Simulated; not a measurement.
# P on the Sn site in SnP₂O₇: how the atoms around it move

P on the Sn site in SnP₂O₇, a crystal with space group P1̄: neutral, in a supercell of 80 atoms whose total spin moment was set to 1 μB. The atoms were relaxed with PBEsol.

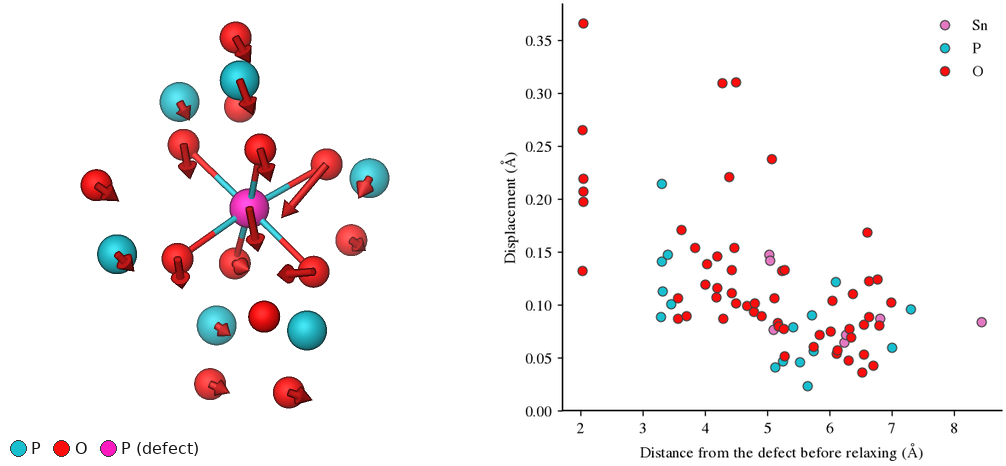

Left: the surroundings of the defect before relaxing, with arrows 4 times as long as the displacements. Right: how far each other atom moves.

The nearest neighbours of the P atom are six O. Some of them move toward it and others away: O from 2.03–2.04 Å to 1.71–2.13 Å. P itself leaves the site's centre by 0.28 Å. The largest displacement of another atom is 0.37 Å; beyond 5.0 Å, half the shortest distance between a defect and its periodic image, no atom moves by more than 0.24 Å.

Measured cost: 6.6 min on 4 threads of AMD EPYC 7R32 (Zen 2), shared host (relaxation of atoms, PBEsol, spin-polarised, Sn7P17O56, 80 atoms, k-mesh 1×1×1, cutoff 420 eV).
